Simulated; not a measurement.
# BaBr2 (Pnma): the host for defect calculations, part 3 of 3

Aim: the runs on the perfect crystal BaBr2 (Pnma) that a defect calculation needs first.

Plane-wave PAW DFT, PBEsol; single point of the host's primitive cell on a dense mesh; PAW set soft_1 (the session's first sound run).

So far: The starting structure; Primitive cell on a dense mesh; Self-consistent run; Defect free supercell relaxed from its symmetric sites.

## (5) Defect free supercell relaxed from displaced atoms

This step: plane-wave PAW DFT, PBEsol; relaxation of the defect-free supercell from random displacements, a test of the host's stability; PAW set soft_1.

pristine.rattled/input.yaml reads:

```yaml
crystal:
  lattice:
    - [16.3017604028, 0.0, 0.0]
    - [0.0, 14.7175961136, 0.0]
    - [0.0, 0.0, 9.8277446018]
  atoms:
    - { symbol: Ba, position: [0.1237420892, 0.0833333333, 0.8823902652] }
    - { symbol: Ba, position: [0.3762579108, 0.25, 0.1176097348] }
    - { symbol: Ba, position: [0.3737420892, 0.0833333333, 0.6176097348] }
    - { symbol: Ba, position: [0.1262579108, 0.25, 0.3823902652] }
    - { symbol: Br, position: [0.0139387447, 0.0833333333, 0.1691777713] }
    - { symbol: Br, position: [0.4860612553, 0.25, 0.8308222287] }
    - { symbol: Br, position: [0.2639387447, 0.0833333333, 0.3308222287] }
    - { symbol: Br, position: [0.2360612553, 0.25, 0.6691777713] }
    - { symbol: Br, position: [0.1785121668, 0.25, 0.0702294275] }
    - { symbol: Br, position: [0.3214878332, 0.0833333333, 0.9297705725] }
    - { symbol: Br, position: [0.4285121668, 0.25, 0.4297705725] }
    - { symbol: Br, position: [0.0714878332, 0.0833333333, 0.5702294275] }
    - { symbol: Ba, position: [0.1237420892, 0.4166666667, 0.8823902652] }
    - { symbol: Ba, position: [0.3762579108, 0.5833333333, 0.1176097348] }
    - { symbol: Ba, position: [0.3737420892, 0.4166666667, 0.6176097348] }
    - { symbol: Ba, position: [0.1262579108, 0.5833333333, 0.3823902652] }
    - { symbol: Br, position: [0.0139387447, 0.4166666667, 0.1691777713] }
    - { symbol: Br, position: [0.4860612553, 0.5833333333, 0.8308222287] }
    - { symbol: Br, position: [0.2639387447, 0.4166666667, 0.3308222287] }
    - { symbol: Br, position: [0.2360612553, 0.5833333333, 0.6691777713] }
    - { symbol: Br, position: [0.1785121668, 0.5833333333, 0.0702294275] }
    - { symbol: Br, position: [0.3214878332, 0.4166666667, 0.9297705725] }
    - { symbol: Br, position: [0.4285121668, 0.5833333333, 0.4297705725] }
    - { symbol: Br, position: [0.0714878332, 0.4166666667, 0.5702294275] }
    - { symbol: Ba, position: [0.1237420892, 0.75, 0.8823902652] }
    - { symbol: Ba, position: [0.3762579108, 0.9166666667, 0.1176097348] }
    - { symbol: Ba, position: [0.3737420892, 0.75, 0.6176097348] }
    - { symbol: Ba, position: [0.1262579108, 0.9166666667, 0.3823902652] }
    - { symbol: Br, position: [0.0139387447, 0.75, 0.1691777713] }
    - { symbol: Br, position: [0.4860612553, 0.9166666667, 0.8308222287] }
    - { symbol: Br, position: [0.2639387447, 0.75, 0.3308222287] }
    - { symbol: Br, position: [0.2360612553, 0.9166666667, 0.6691777713] }
    - { symbol: Br, position: [0.1785121668, 0.9166666667, 0.0702294275] }
    - { symbol: Br, position: [0.3214878332, 0.75, 0.9297705725] }
    - { symbol: Br, position: [0.4285121668, 0.9166666667, 0.4297705725] }
    - { symbol: Br, position: [0.0714878332, 0.75, 0.5702294275] }
    - { symbol: Ba, position: [0.6237420892, 0.0833333333, 0.8823902652] }
    - { symbol: Ba, position: [0.8762579108, 0.25, 0.1176097348] }
    - { symbol: Ba, position: [0.8737420892, 0.0833333333, 0.6176097348] }
    - { symbol: Ba, position: [0.6262579108, 0.25, 0.3823902652] }
    - { symbol: Br, position: [0.5139387447, 0.0833333333, 0.1691777713] }
    - { symbol: Br, position: [0.9860612553, 0.25, 0.8308222287] }
    - { symbol: Br, position: [0.7639387447, 0.0833333333, 0.3308222287] }
    - { symbol: Br, position: [0.7360612553, 0.25, 0.6691777713] }
    - { symbol: Br, position: [0.6785121668, 0.25, 0.0702294275] }
    - { symbol: Br, position: [0.8214878332, 0.0833333333, 0.9297705725] }
    - { symbol: Br, position: [0.9285121668, 0.25, 0.4297705725] }
    - { symbol: Br, position: [0.5714878332, 0.0833333333, 0.5702294275] }
    - { symbol: Ba, position: [0.6237420892, 0.4166666667, 0.8823902652] }
    - { symbol: Ba, position: [0.8762579108, 0.5833333333, 0.1176097348] }
    - { symbol: Ba, position: [0.8737420892, 0.4166666667, 0.6176097348] }
    - { symbol: Ba, position: [0.6262579108, 0.5833333333, 0.3823902652] }
    - { symbol: Br, position: [0.5139387447, 0.4166666667, 0.1691777713] }
    - { symbol: Br, position: [0.9860612553, 0.5833333333, 0.8308222287] }
    - { symbol: Br, position: [0.7639387447, 0.4166666667, 0.3308222287] }
    - { symbol: Br, position: [0.7360612553, 0.5833333333, 0.6691777713] }
    - { symbol: Br, position: [0.6785121668, 0.5833333333, 0.0702294275] }
    - { symbol: Br, position: [0.8214878332, 0.4166666667, 0.9297705725] }
    - { symbol: Br, position: [0.9285121668, 0.5833333333, 0.4297705725] }
    - { symbol: Br, position: [0.5714878332, 0.4166666667, 0.5702294275] }
    - { symbol: Ba, position: [0.6237420892, 0.75, 0.8823902652] }
    - { symbol: Ba, position: [0.8762579108, 0.9166666667, 0.1176097348] }
    - { symbol: Ba, position: [0.8737420892, 0.75, 0.6176097348] }
    - { symbol: Ba, position: [0.6262579108, 0.9166666667, 0.3823902652] }
    - { symbol: Br, position: [0.5139387447, 0.75, 0.1691777713] }
    - { symbol: Br, position: [0.9860612553, 0.9166666667, 0.8308222287] }
    - { symbol: Br, position: [0.7639387447, 0.75, 0.3308222287] }
    - { symbol: Br, position: [0.7360612553, 0.9166666667, 0.6691777713] }
    - { symbol: Br, position: [0.6785121668, 0.9166666667, 0.0702294275] }
    - { symbol: Br, position: [0.8214878332, 0.75, 0.9297705725] }
    - { symbol: Br, position: [0.9285121668, 0.9166666667, 0.4297705725] }
    - { symbol: Br, position: [0.5714878332, 0.75, 0.5702294275] }
basis:
  ecutwfc: 420
  xc_grid: 2
hamiltonian:
  xc: pbesol
  pseudopotentials: { kind: paw, paw: { folder: soft_1 }, xc_functional: pbe }
kpoints:
  mp_grid: { grid: [1, 1, 1], shift: [0.25, 0.25, 0.25] }
scf:
  occupations: { method: fermi_dirac, width: 0.01 }
  max_iter: 80
output:
  forces: true
relax:
  f_tol: 0.01
  max_steps: 120
  random_displacement: { amplitude: 0.08, seed: 1981 }
checkpoint:
  write: "../pristine.rattled.run"
  compress: false
  write_wavefunctions: false
  write_every: 100000
```

Started as:

```
dft run input.yaml --threads 8 --pin off --max-ram 15073MiB --backend cpu --events-out ev --progress --plain --runs-dir out
```

Numbers of over 12 decimals in the logs are rounded to 6 here.

The log of the run:

```text
[...]
Crystal: 72 atoms, lattice volume = 2357.899 Å³
Basis set: ecut = 420 eV, 46151 PW (Γ), exchange–correlation on 240×200×144 points (8 copies of the dense FFT grid, shifted against one another)
Bands: 360, of which v1, the nominal top of the filled ones, is band 288 counted from 1 (287 counted from 0)
Symmetry: 1 space group operations
k-points: 1
[...]
SCF iter   1: F=—  HF=-272248.271254 eV  |F-HF|=—  |Δ(HF+E_count)|=         —  Δρ=3.49e-2  dr2=7.70e1  ethr=3.10e-3  ⟨swp⟩=10.0  Hψ=1980  notcnv=0  defer=41
[...]
SCF iter   8: F=-272218.808470 eV  HF=-272218.808470 eV  |F-HF|=3.09e-8  |Δ(HF+E_count)|=   7.61e-6  Δρ=2.79e-6  dr2=3.10e-7  ethr=4.34e-10  ⟨swp⟩=3.0  Hψ=940  notcnv=0
SCF 1 converged in 8 iterations: F = -272218.808470 eV  dr2 = 3.10e-7
[...]
relax step   1: F+E_penalty+E_count = -272218.80847033 eV  Δ(F+E_penalty+E_count) = +0.000e0 eV  max|allowed force component| = 5.227e-1 eV/Å  Δτ_max = 0.0000 Å  (8 SCF iters, dr2 threshold 2.50e-6 eV, accepted)
[... the SCF cycles and remarks between the steps are left out from here to the last step ...]
relax step   2: F+E_penalty+E_count = -272219.38355974 eV  Δ(F+E_penalty+E_count) = -5.751e-1 eV  max|allowed force component| = 2.478e-1 eV/Å  Δτ_max = 0.1501 Å  (5 SCF iters, dr2 threshold 1.71e-5 eV, accepted)
relax step   3: F+E_penalty+E_count = -272219.49813719 eV  Δ(F+E_penalty+E_count) = -1.146e-1 eV  max|allowed force component| = 1.556e-2 eV/Å  Δτ_max = 0.0664 Å  (5 SCF iters, dr2 threshold 3.84e-6 eV, accepted)
SCF iter   1: F=—  HF=-272219.501077 eV  |F-HF|=—  |Δ(HF+E_count)|=         —  Δρ=2.58e-4  dr2=3.64e-3  ethr=6.68e-6  ⟨swp⟩=4.0  Hψ=593  notcnv=0  defer=63
[...]
SCF iter   5: F=-272219.499240 eV  HF=-272219.499239 eV  |F-HF|=1.29e-8  |Δ(HF+E_count)|=   3.48e-7  Δρ=9.71e-7  dr2=3.65e-8  ethr=1.74e-11  ⟨swp⟩=4.0  Hψ=1158  notcnv=0
SCF 4 converged in 5 iterations: F = -272219.499240 eV  dr2 = 3.65e-8
relax step   4: F+E_penalty+E_count = -272219.49923950 eV  Δ(F+E_penalty+E_count) = -1.102e-3 eV  max|allowed force component| = 1.763e-3 eV/Å  Δτ_max = 0.0111 Å  (5 SCF iters, accepted)
SCF converged after 5 iterations
Free energy (F): -272219.499240 eV
[...]
Internal energy: -272219.499240 eV  (E = F + TS)
E sigma→0 (E₀):  -272219.499240 eV
Fermi energy:    6.589020 eV
[...]
--- Forces (eV/Å), atoms counted from 1 ---
  atom   1  Ba     0.00146096    -0.00051298     0.00016040
  atom   2  Ba     0.00144757     0.00018567     0.00061666
  atom   3  Ba    -0.00024548    -0.00040842    -0.00009479
  atom   4  Ba     0.00011049     0.00140268    -0.00061513
  atom   5  Br     0.00003435    -0.00060093    -0.00041400
  atom   6  Br     0.00040753    -0.00061085     0.00048234
  atom   7  Br    -0.00089073     0.00123698     0.00011179
  atom   8  Br    -0.00156460     0.00049183    -0.00057996
  atom   9  Br    -0.00086996    -0.00062338     0.00012300
  atom  10  Br     0.00010760    -0.00020731    -0.00001907
  atom  11  Br    -0.00004085    -0.00021549    -0.00013522
  atom  12  Br     0.00032099     0.00127554     0.00033742
  atom  13  Ba     0.00094520    -0.00111229    -0.00044796
  atom  14  Ba    -0.00023066     0.00051742     0.00079657
  atom  15  Ba     0.00157609     0.00084953     0.00028761
  atom  16  Ba    -0.00024950     0.00136495    -0.00081696
  atom  17  Br    -0.00024770    -0.00044603    -0.00027858
  atom  18  Br    -0.00017836    -0.00063359     0.00087363
  atom  19  Br    -0.00020428    -0.00033380     0.00035810
  atom  20  Br    -0.00006335    -0.00111636     0.00027495
  atom  21  Br    -0.00049712    -0.00099350     0.00022660
  atom  22  Br     0.00058642    -0.00017330     0.00006148
  atom  23  Br    -0.00045730     0.00004599     0.00063759
  atom  24  Br    -0.00066218    -0.00002013     0.00039321
  atom  25  Ba    -0.00028903     0.00156626     0.00008958
  atom  26  Ba     0.00111322     0.00013671     0.00027146
  atom  27  Ba     0.00022811     0.00067499    -0.00006858
  atom  28  Ba    -0.00108567     0.00037890     0.00024570
  atom  29  Br     0.00011308    -0.00089533    -0.00057178
  atom  30  Br    -0.00015022    -0.00029813    -0.00066815
  atom  31  Br    -0.00036088    -0.00023253    -0.00011964
  atom  32  Br     0.00015631     0.00083312    -0.00039275
  atom  33  Br    -0.00004873     0.00025583    -0.00019184
  atom  34  Br    -0.00015303    -0.00120299     0.00035671
  atom  35  Br     0.00006208     0.00070834    -0.00023521
  atom  36  Br     0.00081682    -0.00045194     0.00005470
  atom  37  Ba    -0.00017182    -0.00054592    -0.00070840
  atom  38  Ba    -0.00118459     0.00054620    -0.00102561
  atom  39  Ba     0.00006366     0.00082774    -0.00022170
  atom  40  Ba    -0.00046774    -0.00009497     0.00005516
[...]
atom  61  Ba     0.00176373    -0.00062116    -0.00012924
  atom  62  Ba    -0.00037793    -0.00001611    -0.00056365
  atom  63  Ba     0.00021479     0.00149623     0.00032724
  atom  64  Ba     0.00020979     0.00106923    -0.00062088
  atom  65  Br    -0.00000510    -0.00015626    -0.00021550
  atom  66  Br     0.00056651    -0.00023900     0.00030058
  atom  67  Br    -0.00062846     0.00051775     0.00001666
  atom  68  Br    -0.00087216    -0.00003500     0.00017383
  atom  69  Br    -0.00027028    -0.00068728    -0.00036902
  atom  70  Br    -0.00053746    -0.00019114     0.00024408
  atom  71  Br     0.00043578    -0.00025422    -0.00032544
  atom  72  Br    -0.00033361    -0.00006412    -0.00033850
  max |Σ_I F_I| component: 8.14e-5 eV/Å
--- Relaxed structure (4 steps of the walk, 4 accepted, 0 SCFs on fresh bases) ---
  F+E_penalty+E_count = -272219.49923950 eV   max|allowed force component| = 1.763e-3 eV/Å
  atoms:
    - { symbol: Ba, position: [0.124283, 0.083046, 0.882644] }
    - { symbol: Ba, position: [0.376827, 0.249735, 0.117861] }
    - { symbol: Ba, position: [0.374408, 0.082902, 0.618084] }
    - { symbol: Ba, position: [0.126914, 0.249506, 0.382701] }
    - { symbol: Br, position: [0.014442, 0.083059, 0.169689] }
    - { symbol: Br, position: [0.486695, 0.249738, 0.830890] }
    - { symbol: Br, position: [0.264490, 0.082782, 0.331006] }
    - { symbol: Br, position: [0.236829, 0.249477, 0.669596] }
    - { symbol: Br, position: [0.179104, 0.249698, 0.070482] }
    - { symbol: Br, position: [0.322034, 0.083006, 0.930208] }
    - { symbol: Br, position: [0.429046, 0.249582, 0.430082] }
    - { symbol: Br, position: [0.072067, 0.082860, 0.570476] }
    - { symbol: Ba, position: [0.124239, 0.416426, 0.882805] }
    - { symbol: Ba, position: [0.376891, 0.583047, 0.117817] }
    - { symbol: Ba, position: [0.374227, 0.416248, 0.617843] }
    - { symbol: Ba, position: [0.126870, 0.582960, 0.382598] }
    - { symbol: Br, position: [0.014445, 0.416419, 0.169710] }
    - { symbol: Br, position: [0.486729, 0.583106, 0.830823] }
    - { symbol: Br, position: [0.264414, 0.416306, 0.330897] }
    - { symbol: Br, position: [0.236757, 0.583116, 0.669552] }
    - { symbol: Br, position: [0.179139, 0.583121, 0.070422] }
    - { symbol: Br, position: [0.321989, 0.416403, 0.930025] }
    - { symbol: Br, position: [0.429091, 0.582956, 0.430030] }
    - { symbol: Br, position: [0.072247, 0.416268, 0.570495] }
    - { symbol: Ba, position: [0.124376, 0.749695, 0.882457] }
    - { symbol: Ba, position: [0.376761, 0.916415, 0.118197] }
    - { symbol: Ba, position: [0.374397, 0.749565, 0.618012] }
    - { symbol: Ba, position: [0.126820, 0.916245, 0.382571] }
    - { symbol: Br, position: [0.014417, 0.749708, 0.169550] }
    - { symbol: Br, position: [0.486770, 0.916468, 0.831177] }
    - { symbol: Br, position: [0.264460, 0.749715, 0.331022] }
    - { symbol: Br, position: [0.236758, 0.916189, 0.669581] }
    - { symbol: Br, position: [0.179035, 0.916327, 0.070388] }
    - { symbol: Br, position: [0.322125, 0.749804, 0.930177] }
    - { symbol: Br, position: [0.429205, 0.916257, 0.430292] }
    - { symbol: Br, position: [0.071993, 0.749636, 0.570367] }
    - { symbol: Ba, position: [0.624328, 0.083117, 0.882737] }
    - { symbol: Ba, position: [0.876825, 0.249757, 0.118220] }
    - { symbol: Ba, position: [0.874316, 0.082916, 0.618094] }
    - { symbol: Ba, position: [0.626815, 0.249647, 0.382544] }
    - { symbol: Br, position: [0.514442, 0.083071, 0.169652] }
    - { symbol: Br, position: [0.986736, 0.249742, 0.831128] }
    - { symbol: Br, position: [0.764429, 0.083127, 0.331027] }
    - { symbol: Br, position: [0.736747, 0.249730, 0.669618] }
    - { symbol: Br, position: [0.679068, 0.249827, 0.070388] }
    - { symbol: Br, position: [0.822062, 0.083132, 0.930279] }
    - { symbol: Br, position: [0.929198, 0.249591, 0.430333] }
    - { symbol: Br, position: [0.572158, 0.083000, 0.570503] }
    - { symbol: Ba, position: [0.624386, 0.416411, 0.882333] }
    - { symbol: Ba, position: [0.876781, 0.583079, 0.118034] }
    - { symbol: Ba, position: [0.874468, 0.416252, 0.618058] }
    - { symbol: Ba, position: [0.626842, 0.582933, 0.382572] }
    - { symbol: Br, position: [0.514382, 0.416349, 0.169338] }
    - { symbol: Br, position: [0.986706, 0.583060, 0.830970] }
    - { symbol: Br, position: [0.764493, 0.416287, 0.330961] }
    - { symbol: Br, position: [0.736785, 0.582763, 0.669514] }
    - { symbol: Br, position: [0.679032, 0.583018, 0.070365] }
    - { symbol: Br, position: [0.822116, 0.416380, 0.930208] }
    - { symbol: Br, position: [0.929153, 0.582896, 0.430165] }
    - { symbol: Br, position: [0.571969, 0.416284, 0.570259] }
    - { symbol: Ba, position: [0.624250, 0.749799, 0.882758] }
    - { symbol: Ba, position: [0.876889, 0.916386, 0.117954] }
    - { symbol: Ba, position: [0.874290, 0.749514, 0.617962] }
    - { symbol: Ba, position: [0.626906, 0.916301, 0.382713] }
    - { symbol: Br, position: [0.514430, 0.749728, 0.169661] }
    - { symbol: Br, position: [0.986695, 0.916395, 0.830981] }
    - { symbol: Br, position: [0.764455, 0.749531, 0.330957] }
    - { symbol: Br, position: [0.736804, 0.916299, 0.669630] }
    - { symbol: Br, position: [0.679147, 0.916427, 0.070553] }
    - { symbol: Br, position: [0.822027, 0.749711, 0.930132] }
    - { symbol: Br, position: [0.929014, 0.916285, 0.430176] }
    - { symbol: Br, position: [0.572181, 0.749606, 0.570503] }
```

Run time: 2.5 min. Hardware: 8 threads of Arm Neoverse N1, shared host; peak memory 4.2 GiB; 16 min of CPU time.

Relaxation path:

| step | energy less that of the first step (eV) | largest force component (eV/Å) |
| --- | --- | --- |
| 1 | 0.0000 | 0.5227 |
| 2 | -0.5751 | 0.2478 |
| 3 | -0.6897 | 0.0156 |
| 4 | -0.6908 | 0.0018 |

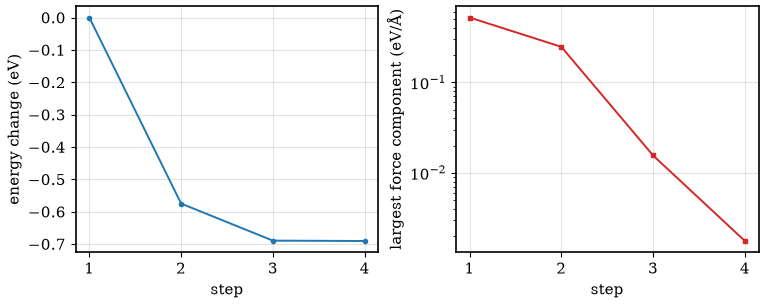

Energy and largest force along the relaxation.

The relaxation ends 9.6 meV an atom lower than the displaced start, with a largest force component of 0.0018 eV/Å.

## (6) What came out

* supercell relaxed in its symmetry less the displaced and relaxed one: 0.000 eV
* energy an atom at one point at (¼, ¼, ¼) less that on the dense mesh: 0.000 eV

In words: Step 5: The energy fell by 0.691 eV from the randomly displaced start; the atoms end within 0.005 Å of the sites as typed, once the mean shift is taken out. The displaced cell ends within 0.01 eV of the symmetric one relaxed in its symmetry, so no lower structure shows in this supercell. All at zero temperature.

[Logs are printed without paths, hosts, clocks, repeated set-up lines and the standing remarks that a program may print on its own settings, such as how far it seeks lower states.]

[Hosts, paths, dates, database ids (printed as entryN), source tags and the programs' standing remarks are cut or masked in the printed files.]

[Runs of the host that timed out are not shown.]

[For some hosts the program warned that the k-mesh of the response run may be too coarse for force constants and the static dielectric constant; such warnings are not always shown.]
